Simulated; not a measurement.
# Charge state −1 of V_F in ZnF2 (P4_2/mnm), part 2 of 2

Wanted: the geometry of V_F at charge −1 in ZnF2 (P4_2/mnm), and the states that it brings. We take a cell of 72 host atoms with 1 F taken out.

Plane-wave PAW DFT, PBEsol; relaxation and single points of a defect supercell at fixed charge in a uniform background.

So far: The starting structure; Geometry, PBEsol.

## Step 3: Levels and charges at this geometry

Level of this step: plane-wave PAW DFT, PBEsol; single point of a charged defect supercell on the structure relaxed with PBEsol.

Defect states can disperse in a cell of this size, so the energy is taken again at a 2×2×2 shifted mesh, on the relaxed structure. This run also reports how far each state near the gap is spread.

The sampling is now a 2×2×2 shifted mesh.

File qm1.point/input.yaml:

```yaml
crystal:
  checkpoint: "../qm1.relax.run"
  host: checkpoint
total_charge: -1
basis:
  ecutwfc: 420
  xc_grid: 2
hamiltonian:
  xc: pbesol
kpoints:
  mp_grid: { grid: [2, 2, 2], shift: [0.5, 0.5, 0.5] }
scf:
  occupations: { method: fermi_dirac, width: 0.01 }
  max_iter: 80
output:
  forces: true
  eigenvalues: true
  charged_corrections:
    epsilon: [2.57, 2.57, 2.68]
    static_epsilon: [8.79, 8.79, 6.75]
    defect_position: [0.401918, 0.598082, 0.5]
  eigenstates: { localisation: true }
  populations: true
  band_densities: [{ bands: [v1, v1] }, { bands: [c1, c1] }]
  write_density: true
  write_potential: true
  volumetric_format: npy
  elf: true
checkpoint:
  read: "../qm1.relax.run"
  write: "../qm1.point.run"
  compress: false
  write_wavefunctions: false
  write_every: 100000
```

Command:

```
$ dft run input.yaml --threads 4 --pin off --max-ram 7536MiB --backend cpu --events-out ev --progress --plain --runs-dir out
```

Numbers of over 12 decimals in the logs are rounded to 6 here.

Output:

```text
[...]
crystal.checkpoint: the structure is that of <dir>, a `relax` run, at its step 9: its result, under pbesol at a charge of -1 e; 71 atoms read, 0 with a starting moment; crystal.structure_sha256 for this input is
[...]
Crystal: 71 atoms, lattice volume = 835.407 Å³
Basis set: ecut = 420 eV, 16327 PW (Γ), exchange–correlation on 128×128×128 points (8 copies of the dense FFT grid, shifted against one another)
Bands: 380, of which v1, the nominal top of the filled ones, is band 309 counted from 1 (308 counted from 0)
Symmetry: 1 space group operations
[...]
k-points: 4 of 8 (time reversal used)
[...]
Stability of the state it starts from, as read at its close in the unpolarized treatment: not read negative (Ritz values of 1 − χ₀K, real part plus size of imaginary part, from 0.99 to 1.0, by its mixing steps under no symmetry)
[...]
iter 1 solved again at ethr=6.83e-8 eV; its pass at ethr=3.10e-3 eV (dr2=4.22e-4 eV) is discarded
[...]
SCF iter   5: F=-116385.081179 eV  HF=-116385.081179 eV  |F-HF|=4.42e-8  |Δ(HF+E_count)|=   2.56e-8  Δρ=2.29e-6  dr2=4.23e-8  ethr=1.62e-11  ⟨swp⟩=8.5  Hψ=9369  notcnv=0
SCF 1 converged in 5 iterations: F = -116385.081179 eV  dr2 = 4.23e-8
[...]
SCF converged after 5 iterations
Free energy (F): -116385.081179 eV
[...]
Internal energy: -116385.081179 eV  (E = F + TS)
E sigma→0 (E₀):  -116385.081179 eV
Fermi energy:    6.485472 eV
[...]
--- Forces (eV/Å), atoms counted from 1 ---
  atom   1  Zn    -0.00376413     0.00165214     0.00310878
  atom   2  Zn     0.00296686     0.00242395     0.00294616
  [... 6 atoms left out ...]
  atom   9  F     -0.00355124    -0.00390421    -0.00266214
  [... 5 atoms left out ...]
  atom  15  F     -0.00740032    -0.00584561    -0.00422565
  [... 9 atoms left out ...]
  atom  25  Zn     0.00344499    -0.00263495    -0.00064438
  [... 1 atom left out ...]
  atom  27  F      0.00729453     0.00102058    -0.00795061
  atom  28  F      0.00301060    -0.00918374    -0.00358380
  [... 3 atoms left out ...]
  atom  32  F      0.00892512    -0.00592571     0.00507249
  [... 1 atom left out ...]
  atom  34  F      0.00251676    -0.00155262     0.00434404
  [... 12 atoms left out ...]
  atom  47  F      0.00329345    -0.00493379    -0.00290604
  [... 13 atoms left out ...]
  atom  61  Zn    -0.00614690     0.00733993     0.01494288
  [... 5 atoms left out ...]
  atom  67  Zn    -0.00248984     0.00048466    -0.01254700
  [... 4 atoms left out ...]
  max |Σ_I F_I| component: 1.73e-5 eV/Å
[...]
F Makov-Payne    = n/a  (the rows are of the electrons' constant alone; dft place-levels tells what screens the charge)
[...]
--- Band table (eV) ---
[...]
[... further k-points left out ...]
--- Löwdin populations: 71 sites ---
  site symbol       q [e]
     0     Zn     10.4662
     1     Zn     10.4667
  [... 6 atoms left out ...]
     8      F      7.7108
  [... 5 atoms left out ...]
    14      F      7.7108
  [... 9 atoms left out ...]
    24     Zn     10.9954
  [... 1 atom left out ...]
    26      F      7.7150
    27      F      7.7150
  [... 3 atoms left out ...]
    31      F      7.7150
  [... 1 atom left out ...]
    33      F      7.7150
  [... 12 atoms left out ...]
    46      F      7.7174
  [... 13 atoms left out ...]
    60     Zn     10.7375
  [... 5 atoms left out ...]
    66     Zn     10.7413
  [... 4 atoms left out ...]
  spilling = 0.005465 (of n_electrons = 618.000000)
--- Band densities, each state counted as filled ---
  window                                       electrons  max residual (eV)  cut levels
  bands: [v1, v1]                               2.000000            9.0e-10           0
  bands: [c1, c1]                               2.000000             7.4e-5           0
```

The job ended after 2 min (4 threads of Arm Neoverse V1, shared host; peak memory 5.1 GiB; 7.6 min of CPU time).

Under PBEsol at a 2×2×2 shifted mesh the largest force component on this structure is 0.02 eV/Å.

States next to the filling edge at the first k-point, on the run's own zero (eigenstates.tsv). The participation number counts the atoms that a state is spread over, of 71; bands count from 0.

```tsv
spin	band	energy (eV)	occupation	participation	largest share on	share
both	303	3.302	2.00	34.6	Zn7	0.07
both	304	3.330	2.00	32.8	F29	0.10
both	305	3.357	2.00	51.4	Zn42	0.05
both	306	3.376	2.00	17.5	F29	0.15
both	307	3.438	2.00	25.5	F29	0.10
both	308	5.209	2.00	8.0	Zn25	0.25
both	309	7.773	0.00	66.4	Zn2	0.02
both	310	8.691	0.00	46.5	Zn61	0.05
both	311	8.743	0.00	45.2	Zn67	0.06
both	312	9.253	0.00	48.3	Zn2	0.05
both	313	9.546	0.00	32.2	Zn61	0.09
```

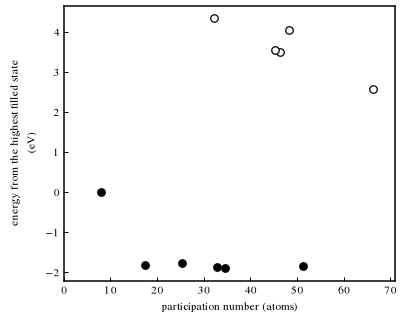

States next to the filling edge at the first k-point: energy against spread. Filled marks are occupied, open marks empty.

Under PBEsol at the first k-point of a 2×2×2 shifted mesh, the highest filled state is spread over 8 of 71 atoms, and the lowest empty one, 2.56 eV above it, is spread over 66 of 71 atoms.

Valence electrons by atom (Löwdin), nearest atoms first, with the excess over far atoms of the same element, which can also hold differences between inequivalent host sites (the log counts sites from 0):

```tsv
atom	distance from the centre (Å)	electrons	excess
Zn25	1.13	10.995	0.528
Zn67	1.71	10.741	0.274
Zn61	1.72	10.737	0.270
F47	2.65	7.717	0.010
F34	2.79	7.715	0.008
F27	2.79	7.715	0.008
F28	2.79	7.715	0.008
F32	2.79	7.715	0.008
```

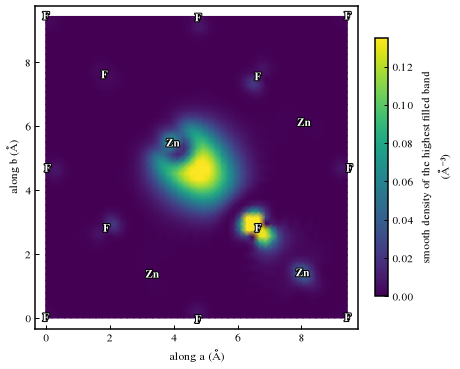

Smooth density of the highest filled band in the ab plane at fractional z = 0.500, through the centre, with atoms of Zn and F within 0.45 Å of it.

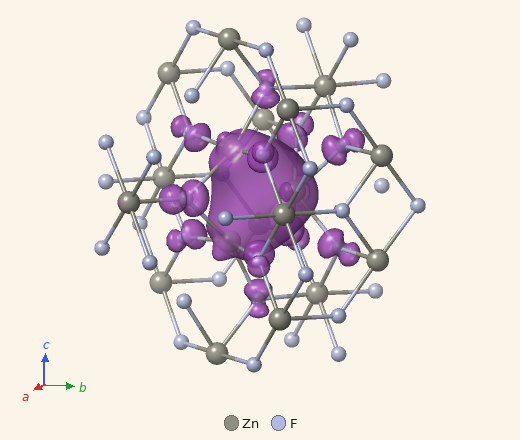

Surface of smooth density of the highest filled band = 0.023 Å⁻³, which holds about 70 % of the integral of its size. Atoms within 5.5 Å of the centre are drawn. Bonds to atoms that aren't drawn are left out.

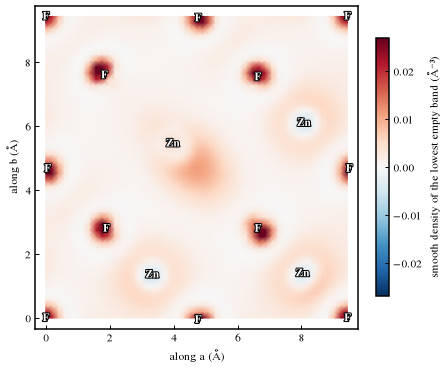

Smooth density of the lowest empty band in the ab plane at fractional z = 0.500, through the centre, with atoms of Zn and F within 0.45 Å of it.

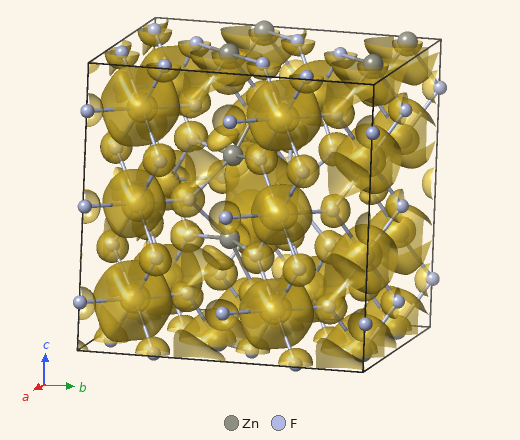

Surfaces of smooth density of the lowest empty band = ±0.0039 Å⁻³, which hold about 50 % of the integral of its size. The two colours are the two signs. Bonds to atoms that aren't drawn are left out.

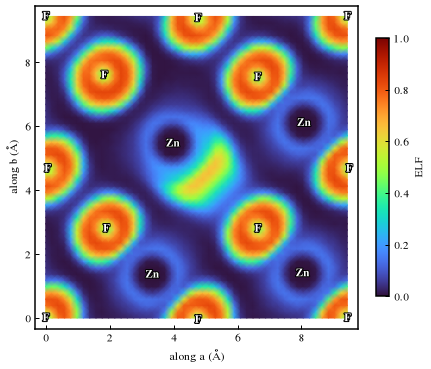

ELF in the ab plane at fractional z = 0.500, through the centre, with atoms of Zn and F within 0.45 Å of it. It is the smooth field of the valence electrons, not physical close to the nuclei.

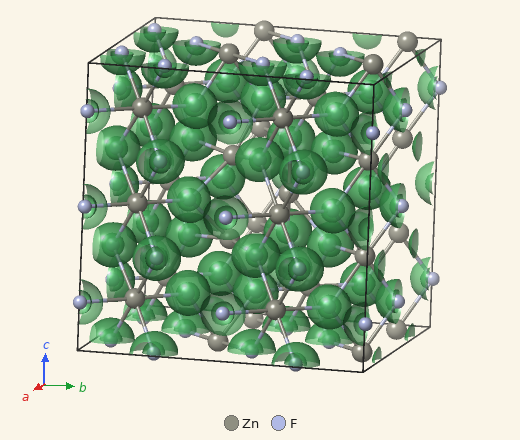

Surface of ELF = 0.75. Bonds to atoms that aren't drawn are left out.

## Step 4: One more run at this charge

The first relaxation is repeated from another random start, with a change in its input.

File qm1.try0/input.yaml:

```yaml
crystal:
  lattice:
    - [9.43438626, 0.0, 0.0]
    - [0.0, 9.43438626, 0.0]
    - [0.0, 0.0, 9.38579051]
  atoms:
    - { symbol: Zn, position: [0.25, 0.25, 0.16666667] }
    - { symbol: Zn, position: [0.0, 0.0, 0.0] }
[... 6 atom lines left out ...]
    - { symbol: F, position: [0.34808194, 0.34808194, 0.33333333] }
[... 5 atom lines left out ...]
    - { symbol: F, position: [0.34808194, 0.34808194, 0.66666667] }
[... 9 atom lines left out ...]
    - { symbol: Zn, position: [0.25, 0.75, 0.5] }
[... 1 atom line left out ...]
    - { symbol: F, position: [0.34808194, 0.84808194, 0.33333333] }
    - { symbol: F, position: [0.15191806, 0.65191806, 0.33333333] }
[... 3 atom lines left out ...]
    - { symbol: F, position: [0.34808194, 0.84808194, 0.66666667] }
[... 1 atom line left out ...]
    - { symbol: F, position: [0.15191806, 0.65191806, 0.66666667] }
[... 12 atom lines left out ...]
    - { symbol: F, position: [0.59808194, 0.40191806, 0.5] }
[... 13 atom lines left out ...]
    - { symbol: Zn, position: [0.5, 0.5, 0.33333333] }
[... 2 atom lines left out ...]
    - { symbol: F, position: [0.65191806, 0.65191806, 0.33333333] }
[... 2 atom lines left out ...]
    - { symbol: Zn, position: [0.5, 0.5, 0.66666667] }
[... 2 atom lines left out ...]
    - { symbol: F, position: [0.65191806, 0.65191806, 0.66666667] }
    - { symbol: F, position: [0.59808194, 0.90191806, 0.83333333] }
  host:
    repeats: [2, 2, 3]
    atoms:
      - { symbol: Zn, position: [0.5, 0.5, 0.5] }
      - { symbol: Zn, position: [0.0, 0.0, 0.0] }
      - { symbol: F, position: [0.69616388, 0.69616388, 0.0] }
      - { symbol: F, position: [0.80383612, 0.19616388, 0.5] }
      - { symbol: F, position: [0.30383612, 0.30383612, 0.0] }
      - { symbol: F, position: [0.19616388, 0.80383612, 0.5] }
total_charge: -1
basis:
  ecutwfc: 420
  xc_grid: 2
hamiltonian:
  xc: pbesol
kpoints:
  mp_grid: { grid: [1, 1, 1], shift: [0.25, 0.25, 0.25] }
scf:
  occupations: { method: fixed }
  max_iter: 80
output:
  forces: true
  charged_corrections:
    epsilon: [2.57, 2.57, 2.68]
    static_epsilon: [8.79, 8.79, 6.75]
    defect_position: [0.401918, 0.598082, 0.5]
relax:
  f_tol: 0.05
  max_steps: 40
  random_displacement: { amplitude: 0.05, seed: 8833 }
```

Output:

```text
[...]
Crystal: 71 atoms, lattice volume = 835.407 Å³
Basis set: ecut = 420 eV, 16327 PW (Γ), exchange–correlation on 128×128×128 points (8 copies of the dense FFT grid, shifted against one another)
Bands: 380, of which v1, the nominal top of the filled ones, is band 309 counted from 1 (308 counted from 0)
Symmetry: 1 space group operations
k-points: 1
[...]
SCF iter   1: F=—  HF=-116384.729705 eV  |F-HF|=—  |Δ(HF+E_count)|=         —  Δρ=2.43e-2  dr2=4.75e0  ethr=1.77e-3  ⟨swp⟩=5.0  Hψ=1232  notcnv=0  defer=69
[...]
SCF iter   8: F=-116383.416268 eV  HF=-116383.416268 eV  |F-HF|=4.03e-7  |Δ(HF+E_count)|=   2.58e-6  Δρ=2.45e-5  dr2=7.28e-6  ethr=1.01e-8  ⟨swp⟩=4.0  Hψ=1032  notcnv=0
SCF 1 converged in 8 iterations: F = -116383.416268 eV  dr2 = 7.28e-6
[...]
relax step   1: F+E_penalty+E_count = -116383.41626784 eV  Δ(F+E_penalty+E_count) = +0.000e0 eV  max|allowed force component| = 7.193e-1 eV/Å  Δτ_max = 0.0000 Å  (8 SCF iters, dr2 threshold 6.25e-5 eV, accepted)
[...]
relax step   2: F+E_penalty+E_count = -116383.77634046 eV  Δ(F+E_penalty+E_count) = -3.601e-1 eV  max|allowed force component| = 5.455e-1 eV/Å  Δτ_max = 0.0445 Å  (6 SCF iters, dr2 threshold 3.23e-5 eV, accepted)
[...]
relax step   5: F+E_penalty+E_count = -116384.88585251 eV  Δ(F+E_penalty+E_count) = -1.573e-1 eV  max|allowed force component| = 3.193e-1 eV/Å  Δτ_max = 0.1955 Å  (6 SCF iters, dr2 threshold 1.00e-4 eV, accepted)
[...]
[... 3 atoms left out ...]
  atom  32  F      0.01622447    -0.00455084    -0.01296306
  [... 1 atom left out ...]
  atom  34  F      0.00856233    -0.01335475    -0.01360681
  [... 12 atoms left out ...]
  atom  47  F      0.00029812    -0.00103079    -0.00110439
  [... 13 atoms left out ...]
  atom  61  Zn     0.00618893    -0.00718197    -0.01952709
  [... 2 atoms left out ...]
  atom  64  F     -0.01978560    -0.01086962     0.01471169
  [... 2 atoms left out ...]
  atom  67  Zn     0.02393546    -0.01550557     0.03988317
  [... 2 atoms left out ...]
  atom  70  F     -0.02635600    -0.01359616    -0.01934229
  [... 1 atom left out ...]
  max |Σ_I F_I| component: 3.45e-5 eV/Å
[...]
--- Band table (eV) ---
[...]
--- Relaxed structure (9 steps of the walk, 9 accepted, 0 SCFs on fresh bases) ---
  F+E_penalty+E_count = -116385.07677075 eV   max|allowed force component| = 4.467e-2 eV/Å
  atoms:
    - { symbol: Zn, position: [0.250203, 0.251737, 0.167160] }
    - { symbol: Zn, position: [-0.003783, 0.004326, 0.000289] }
    [... 22 atoms left out ...]
    - { symbol: Zn, position: [0.314522, 0.686316, 0.499337] }
    [... 1 atom left out ...]
    - { symbol: F, position: [0.353185, 0.841917, 0.336865] }
    - { symbol: F, position: [0.158340, 0.647824, 0.336862] }
    [... 3 atoms left out ...]
    - { symbol: F, position: [0.352804, 0.842516, 0.663424] }
    [... 1 atom left out ...]
    - { symbol: F, position: [0.158262, 0.647705, 0.663384] }
    [... 12 atoms left out ...]
    - { symbol: F, position: [0.599761, 0.400983, 0.500503] }
    [... 13 atoms left out ...]
    - { symbol: Zn, position: [0.479776, 0.520788, 0.355693] }
    [... 2 atoms left out ...]
    - { symbol: F, position: [0.652398, 0.654399, 0.333768] }
    [... 2 atoms left out ...]
    - { symbol: Zn, position: [0.477270, 0.523198, 0.641607] }
    [... 2 atoms left out ...]
    - { symbol: F, position: [0.652403, 0.653897, 0.666528] }
    [... 1 atom left out ...]
[key lines of the parts left out:]
SCF converged after 4 iterations
Free energy (F): -116385.076771 eV
Fermi energy:    5.164087 eV
```

Run time: 2.5 min. Hardware: 4 threads; peak memory 1.9 GiB; 9.5 min of CPU time.

What was changed: loose forces. The energy moves by 3.9 meV alone, so this change doesn't matter here.

From the caveats of place-levels on the PBEsol run of this state at a 2×2×2 shifted mesh, each cut to its opening words:

- charge −1: its displacements don't fall off away from the defect: farther atoms stand 0.033 Å off the host's places

## Step 5: Summary of results

- charge: −1
- total moment: none, the run has no spin polarisation
- energy gained in the first finished relaxation of this state as set up: 1.62 eV, from the randomly displaced start
- largest displacement from the ideal sites: 0.90 Å
- atoms nearest to the centre: Zn 1.13, Zn 1.71, Zn 1.72, F 2.65, F 2.79, F 2.79, F 2.79, F 2.79 Å
- correction by place-levels, image charge and alignment (PBEsol): 0.30 eV
- highest filled state at the first k-point: spread over 8 of 71 atoms
- lowest empty state at the first k-point: 2.56 eV above it, spread over 66 of 71 atoms

**Reading.** At charge −1 the cell relaxes by 1.62 eV from its start (a figure that depends in part on that start) in its first finished relaxation; after the last one (PBEsol) atoms stand up to 0.90 Å from the ideal sites; at the first k-point the highest filled state is spread over 8 of 71 atoms and the lowest empty one lies 2.56 eV above it. place-levels (PBEsol) holds charge −1 at 0 μB, and puts (0/−1) at 2.80 eV (no change of the lowest state) above the valence top, with a gap of 3.45 eV. The energy fell by 1.620 eV from the randomly displaced start; against the sites as typed, Zn25 ends farthest off, by 0.90 Å, once the mean shift is taken out. Against a neutral run at the same places, place-levels reads the difference in charge as narrow (1.43 Å where it is widest against the cell, wide from 1.63 Å); the carrier so read can be that of either run. Limits: PBEsol makes the gap too small and tends to spread out bound carriers.

[Logs are printed without paths, hosts, clocks, repeated set-up lines and the standing remarks that a program may print on its own settings, such as how far it seeks lower states.]

[Hosts, paths, dates, database ids (printed as entryN), source tags and the programs' standing remarks are cut or masked in the printed files.]

[A defect's name tells the site on which it was built; relaxed atoms can leave that site.]

[For some hosts the program warned that the k-mesh of the response run may be too coarse for force constants and the static dielectric constant; such warnings are not shown here.]
